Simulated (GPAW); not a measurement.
Sc$_{3}$InC

Input

```
from ase import Atoms
from ase.dft.bandgap import bandgap
from ase.io import write
from ase.units import Bohr, GPa
from gpaw import GPAW, PW
from gpaw.elf import elf_from_dft_calculation

atoms = Atoms(['In', 'Sc', 'Sc', 'Sc', 'C'],
              cell=[[4.55062037, 0.0, 0.0],
                    [0.0, 4.55062037, 0.0],
                    [0.0, 0.0, 4.55062037]],
              scaled_positions=[[0.0, 0.0, 0.0],
                                [0.5, 0.5, 0.0],
                                [0.0, 0.5, 0.5],
                                [0.5, 0.0, 0.5],
                                [0.5, 0.5, 0.5]],
              pbc=True)

calc = GPAW(mode=PW(800),
            xc='PBE',
            kpts={'size': (6, 6, 6), 'gamma': True},
            occupations={'name': 'fermi-dirac', 'width': 0.05},
            nbands=45,
            convergence={'density': 1e-05, 'energy': 1e-05},
            maxiter=150,
            txt='gpaw.txt')
atoms.calc = calc
energy = atoms.get_potential_energy()
forces = atoms.get_forces()
stress = atoms.get_stress()
calc.write('gs.gpw')
write('result.traj', atoms)
print(f'Energy: {energy:.6f} eV')
print('Forces (eV/A):')
print(forces.round(4))
print('Stress (GPa):', (stress / GPa).round(3))
print('Fermi level:', round(calc.get_fermi_level(), 4), 'eV')
print(f'Gap: {bandgap(calc)[0]:.4f} eV, direct: {bandgap(calc, direct=True)[0]:.4f} eV')

# fields on the real-space grid
write('density.cube', atoms, data=calc.get_pseudo_density() * Bohr**3)
write('potential.cube', atoms, data=calc.get_electrostatic_potential())
write('elf.cube', atoms, data=elf_from_dft_calculation(calc).data)
```

Launched as:

```sh
OMP_NUM_THREADS=1 python run.py
```

Below, planes, directions and counts refer to the conventional cell (a = 4.55 Å, b = 4.55 Å, c = 4.55 Å, α = 90.00°, β = 90.00°, γ = 90.00°).

Space group Pm-3m; a structure from a database of computed crystals, not necessarily the ambient phase.

Level of theory: Kohn-Sham DFT of a periodic cell, PBE, GPAW PAW data sets (gpaw-data 1.2.1) in GPAW.

In a PAW calculation such maps are meaningful between the atoms, not at the nuclei.

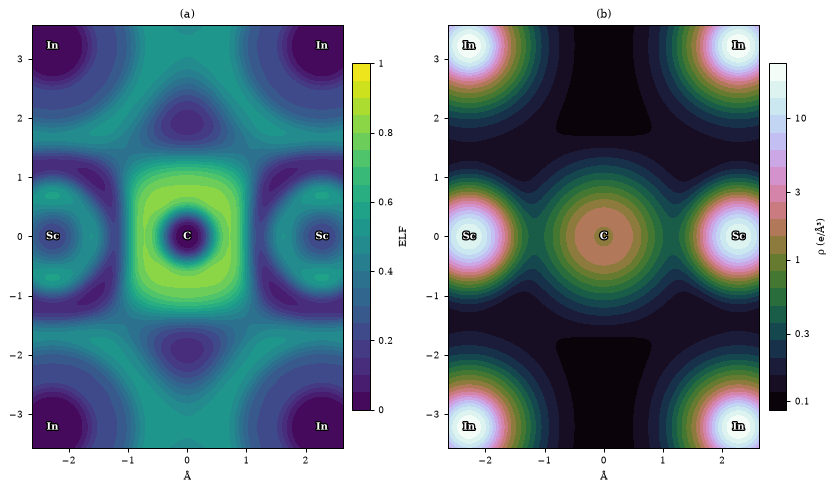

Figure 1. (a) electron localisation function; (b) valence pseudo-density on the (11̄0) plane of the conventional cell.

Question: What does the map show?

Answer: The section cuts through In, Sc and C sites.
Sc–C (2.28 Å): ρ is about 0.41 e/Å³ halfway; the ELF peaks at about 0.80 in the valence shell of C, 0.7 Å from its nucleus, and is about 0.25 at the midpoint.
Sc–In (3.22 Å): ρ is about 0.15 e/Å³ halfway; the ELF is about 0.45 at the midpoint.
Between the atoms the lowest density in this plane is 0.09 e/Å³.
The features right at Sc lie inside the PAW spheres, where the map follows smoothed inner orbitals and isn't to be read closely.

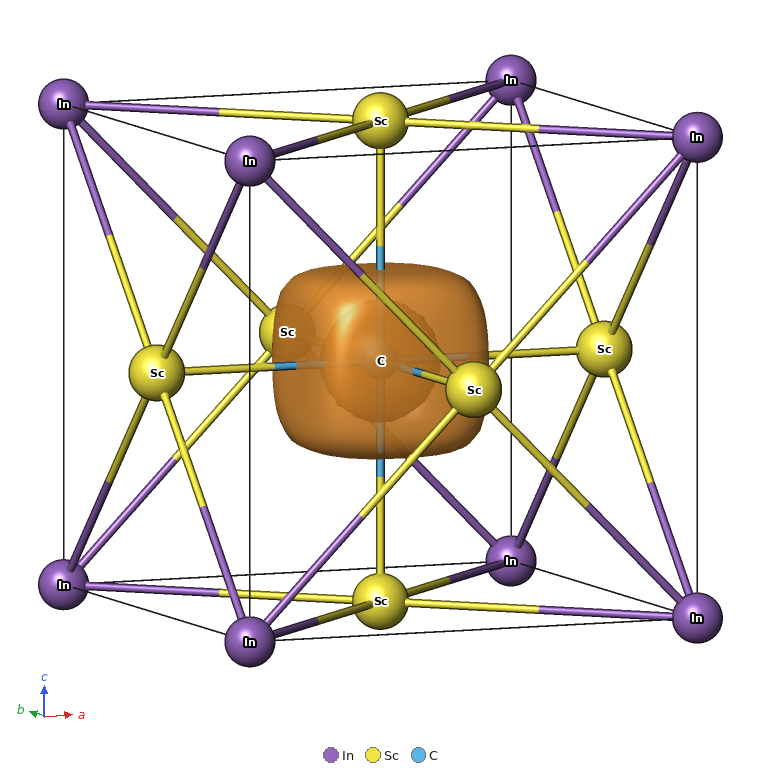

Figure 2. Isosurface of the electron localisation function at 0.7 (orange), seen slightly off an axis. Only the valence region is drawn (cores and ρ < 0.01 e/Å³ removed). Sticks mark near contacts.

Question: Describe the localisation domains.

Answer: The ELF exceeds this value in one region wrapped around C (its valence shell), counted in one cell of 5 atoms. Any copies at cell faces, edges or corners count once.

The PBE single point behind this (5 atoms in its input) needed 69 s of wall time on one thread of Intel Xeon Platinum 8375C (Ice Lake). The host was shared with other jobs.
